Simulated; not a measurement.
# Run report: MgI₂, field-gradient calculation

System: MgI₂ (P-3m1, 3 atoms in the cell).
Method: DFT, PBEsol, PAW with the program's default frozen-core files, scalar-relativistic, no spin polarisation.

The structure derives from an entry of the Crystallography Open Database. It belongs to a series of runs on one base structure; here: zz strain of -1 %, PAW files. Figures and captions count atoms from 1; the log counts them from 0 in places.

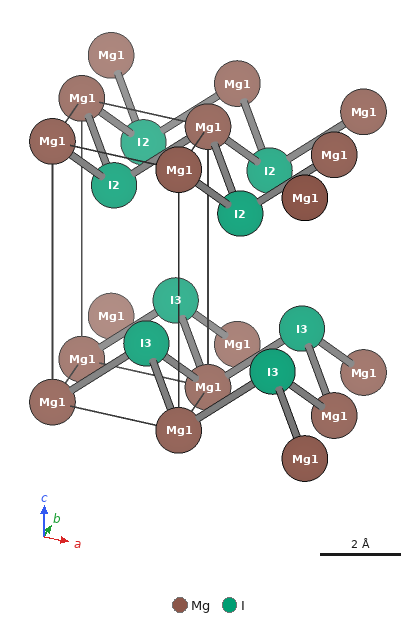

*The structure as given in the input (ball-and-stick view of the cell of the calculation, repeated 2 × 2 × 1, seen slightly off an axis; atoms are numbered from 1 in the order of the input). An atom can appear more than once, as a periodic image.*

Near neighbours in the periodic cell (some may lie outside the picture): Mg has 6 I at 2.91 Å; I has 3 Mg at 2.91 Å.

Input file:
```yaml
crystal:
  lattice:
    - [4.1537001214, 0.0, 0.0]
    - [-2.0768500607, 3.5972098248, 0.0]
    - [0.0, 0.0, 6.79338]
  atoms:
    - { symbol: Mg, position: [0.0, 0.0, 0.0] }
    - { symbol: I, position: [0.3333333333, 0.6666666667, 0.75763] }
    - { symbol: I, position: [0.6666666667, 0.3333333333, 0.24237] }
kpoints:
  mp_grid: { grid: [7, 7, 4] }
scf:
  occupations: { method: fermi_dirac, width: 0.03 }
hamiltonian:
  xc: pbesol
  pseudopotentials: { kind: paw }
output:
  forces: true
  stress: true
  eigenvalues: true
  efg: { contact_densities: true }
```

Run as:
```bash
dft run input.yaml --threads 1 --pin off --max-ram 4096MiB --backend cpu --events-out ev --progress --plain --runs-dir out
```

What the program printed:
```
I: output.efg is read without spin–orbit coupling, which moves field gradients at and beside such atoms by some per cent and up to a factor of two; PAW files take it under magnetization.noncollinear and magnetization.spin_orbit
Engine: dft, aarch64-unknown-linux-gnu
Pseudopotentials: kind: paw
Pseudopotential: Mg, paw, valence charge 10, recommended cutoff 420 eV (normal), Mg.paw
Pseudopotential: I, paw, valence charge 17, recommended cutoff 420 eV (normal), I.paw
Functional definition: PBEsol
  exchange = pbesol_x
  correlation = pbesol_c
Crystal: 3 atoms, lattice volume = 101.505 Å³
Basis set: ecut = 420 eV, 1973 PW (Γ), exchange–correlation on 60×60×96 points (8 copies of the dense FFT grid, shifted against one another)
Bands: 27, of which v1, the nominal top of the filled ones, is band 22 counted from 1 (21 counted from 0)
Symmetry: 12 space group operations
Space group: P-3m1 (ITA 164), of the structure as read, at distance tolerance 4.7e-5 Å
k-points: 28 of 196
Non-local potential: Mg, projectors of the file, l = 0: 3, l = 1: 2, l = 2: 1
Non-local potential: I, projectors of the file, l = 0: 2, l = 1: 2, l = 2: 2, l = 3: 2
PAW form: soft (Blöchl's): semilocal exchange-correlation on the pseudo side does not see the compensation charge
PAW frozen core: Mg, regenerated for the run's functional, and the local potential with it (the file was generated under x = pbe(κ = 0.804, μ = 0.2195149727645171), c = pbe(β = 0.06672455060314922))
PAW frozen core: I, regenerated for the run's functional, and the local potential with it (the file was generated under x = pbe(κ = 0.804, μ = 0.2195149727645171), c = pbe(β = 0.06672455060314922))
PAW one-centre angular grid: Mg, 110 points (default); XC on 64 Gauss nodes
PAW one-centre angular grid: I, 590 points (default); XC on 64 Gauss nodes
Initial density: superposition of atomic densities (neutral atoms: chi_scale 0, normalization atom), corrected by the library's trained network
Initial wavefunctions: pseudopotential atomic-orbital guess
Functional: x = pbesol(κ = 0.804, μ = 0.12345679012345678), c = pbesol(β = 0.046)
SCF iter   1: F=—  HF=-16779.825050 eV  |F-HF|=—  |Δ(HF+E_count)|=         —  Δρ=1.95e-3  dr2=2.62e-3  ethr=1.77e-3  ⟨swp⟩=8.0  Hψ=3800  notcnv=0
preconditioner: auto → Resta (q_TF=auto, 2.373 Å⁻¹)  ε∞=3.1  [insulator: Δε(μ)=3.414 eV  Ē_g=10.188 eV  σ=0.030 eV  W_gap=1.00  n_scr=22 (ndim 8)  ℏωp=14.7 eV  f_vac=0.088  D(μ)=0.00/eV (n_scr^D=0)  ε∞_Penn≈3.1]
SCF iter   2: F=—  HF=-16779.823352 eV  |F-HF|=—  |Δ(HF+E_count)|=   1.70e-3  Δρ=1.15e-3  dr2=1.32e-3  ethr=5.95e-6  ⟨swp⟩=2.0  Hψ=1350  notcnv=0  defer=14
SCF iter   3: F=—  HF=-16779.823561 eV  |F-HF|=—  |Δ(HF+E_count)|=   2.09e-4  Δρ=5.48e-4  dr2=5.99e-4  ethr=3.00e-6  ⟨swp⟩=2.0  Hψ=1457  notcnv=0
automatic band count: iteration 3 solves 26 bands in place of 27: the levels show a gap, and the empty bands left out lie too high to hold charge; the band table lists the bands solved (type scf.n_extra_bands for more)
SCF iter   4: F=—  HF=-16779.823280 eV  |F-HF|=—  |Δ(HF+E_count)|=   2.82e-4  Δρ=2.06e-4  dr2=6.67e-5  ethr=1.36e-6  ⟨swp⟩=3.0  Hψ=1305  notcnv=0
SCF iter   5: F=—  HF=-16779.823244 eV  |F-HF|=—  |Δ(HF+E_count)|=   3.54e-5  Δρ=3.74e-5  dr2=1.85e-6  ethr=1.52e-7  ⟨swp⟩=2.0  Hψ=1317  notcnv=0
SCF iter   6: F=—  HF=-16779.823244 eV  |F-HF|=—  |Δ(HF+E_count)|=   2.13e-8  Δρ=1.13e-5  dr2=2.11e-7  ethr=4.20e-9  ⟨swp⟩=2.0  Hψ=1344  notcnv=0
SCF iter   7: F=-16779.823244 eV  HF=-16779.823244 eV  |F-HF|=3.01e-9  |Δ(HF+E_count)|=   9.86e-8  Δρ=2.45e-6  dr2=1.36e-8  ethr=2.27e-10  ⟨swp⟩=6.6  Hψ=3053  notcnv=0
SCF 1 converged in 7 iterations: F = -16779.823244 eV  dr2 = 1.36e-8
  greatest PAW one-centre occupation: 1.000 electrons in one spin orbital (limit 2), on the Mg atom at site 0 (counted from 0), in its partial waves of l = 0
```

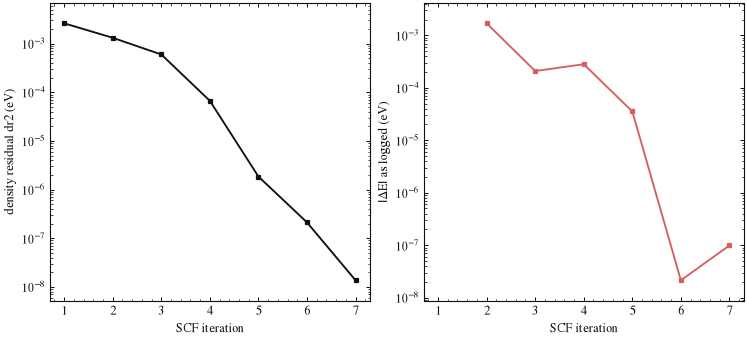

*Convergence of the self-consistent field: density residual dr2 and size of the energy change against the SCF iteration.*

The residual falls at every step.

```
SCF converged after 7 iterations
Free energy (F): -16779.823244 eV
Harris-Foulkes:  -16779.823244 eV  (|F-HF|=3.01e-9)
Internal energy: -16779.823244 eV  (E = F + TS)
E sigma→0 (E₀):  -16779.823244 eV
Fermi energy:    6.690976 eV
--- Per-component energies (eV) ---
  E_band       = -1121.263197
  E_kinetic    = 454.846540
  E_local      = -5800.478449  (includes V_loc(G=0)·N_el)
  E_nonlocal   = -81.059155
  E_hartree    = 2731.377675
  E_xc         = -283.069989
  E_vxc        = -294.160123  (∫ρ·V_xc dr)
  E_paw        = -9755.617879  (= ΣΔE_a)
  E_vpaw       = -863.169438  (= ΣTr[D̂ρ^β])
  E_aug_tail   = 0.000022  (compensation charges beyond the density's cutoff)
  E_ewald      = -4046.705155
  E_core_change = 0.883146  (= ΣΔE_core)
  E_smearing   = -0.000000  (= −TS)
  E_closure    = -0.000000  (closes the sum)
  Σ components = -16779.823244   (vs F -16779.823244, Δ=0.00e0)
--- Forces (eV/Å), atoms counted from 1 ---
  atom   1  Mg     0.00000000     0.00000000     0.00000000
  atom   2  I      0.00000000    -0.00000000    -0.03961180
  atom   3  I     -0.00000000     0.00000000     0.03961180
  max |Σ_I F_I| component: 2.31e-18 eV/Å
--- Stress (GPa, compression-positive) ---
       -0.113452       0.000000      -0.000000
        0.000000      -0.113452       0.000000
       -0.000000       0.000000       0.550136
  P = ⅓ Tr σ = 0.1077 GPa (1.077 kbar)
--- PAW observables at the nuclei: V_zz in 10²¹ V/m², potentials from the cell's mean, atoms counted from 1 ---
  atom   1  Mg V_zz =    +0.038663   η = 0.0000   by run symmetry: allowed
            electrostatic potential = -1099.705836 V   contact ρ = 7762.432862 e/Å³
  atom   2  I  V_zz =    -5.958108   η = 0.0000   by run symmetry: allowed
            electrostatic potential = -8886.665711 V   contact ρ = 1601678.290299 e/Å³
  atom   3  I  V_zz =    -5.958108   η = 0.0000   by run symmetry: allowed
            electrostatic potential = -8886.665711 V   contact ρ = 1601678.290299 e/Å³
--- Band table (eV; the first three rows and the last of 28) ---
  k-point 0: bands = ["-69.8741", "-38.6953", "-38.6953", "-38.6950", "-38.6950", "-38.6810", "-38.6810", "-38.6804", "-38.6804", "-38.6742", "-38.6739", "-36.8147", "-36.8133", "-36.8133", "-7.2266", "-6.4713", "1.3298", "4.4300", "4.4300", "4.8385", "4.8385", "4.9991", "8.5534", "9.5541", "11.5756", "11.5756"]
  k-point 1: bands = ["-69.8741", "-38.6953", "-38.6953", "-38.6950", "-38.6950", "-38.6809", "-38.6809", "-38.6805", "-38.6805", "-38.6741", "-38.6739", "-36.8147", "-36.8133", "-36.8133", "-7.1591", "-6.5648", "1.6670", "4.2945", "4.4738", "4.4738", "4.7927", "4.7927", "9.0822", "9.6139", "11.4691", "11.4691"]
  k-point 2: bands = ["-69.8741", "-38.6953", "-38.6953", "-38.6949", "-38.6949", "-38.6808", "-38.6808", "-38.6805", "-38.6805", "-38.6740", "-38.6740", "-36.8147", "-36.8133", "-36.8133", "-7.0620", "-6.6874", "2.2202", "3.4636", "4.5368", "4.5368", "4.7277", "4.7277", "9.5320", "9.6588", "11.3803", "11.3803"]
  k-point 27: bands = ["-69.8741", "-38.6948", "-38.6947", "-38.6945", "-38.6944", "-38.6810", "-38.6810", "-38.6809", "-38.6806", "-38.6735", "-38.6735", "-36.8144", "-36.8142", "-36.8140", "-6.3719", "-6.3053", "1.5759", "2.0036", "2.3512", "2.8883", "4.3282", "4.4291", "9.6819", "10.5555", "10.9671", "12.4262"]
```

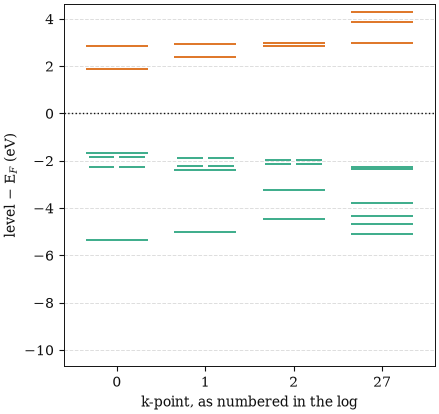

*Kohn–Sham levels near the Fermi level (dotted) at the few k-points that the log prints; levels within 0.02 eV of each other stand side by side.*

Among these points the highest filled and lowest empty levels are 3.55 eV apart; the gap on the full mesh, 3.43 eV, has an edge at a point that isn't printed.

Summary:

```tsv
quantity	value
outcome	converged
space group (tolerance 0.01 Å)	P-3m1 (164)
electrons treated	44
free energy	−16779.8232 eV
Fermi energy	6.691 eV
gap on the k-point mesh	3.43 eV
pressure	0.11 GPa
field gradient V_zz (10²¹ V/m²)	Mg 0.0387, I −5.96, I −5.96
largest force (length of the vector)	0.040 eV/Å
hardware	1 thread of Arm Neoverse V2, 112 GiB of memory available, shared host
wall time	4.9 s
peak memory	0.41 GiB
```

Notes:

The program warns: the field gradients leave out spin–orbit coupling.
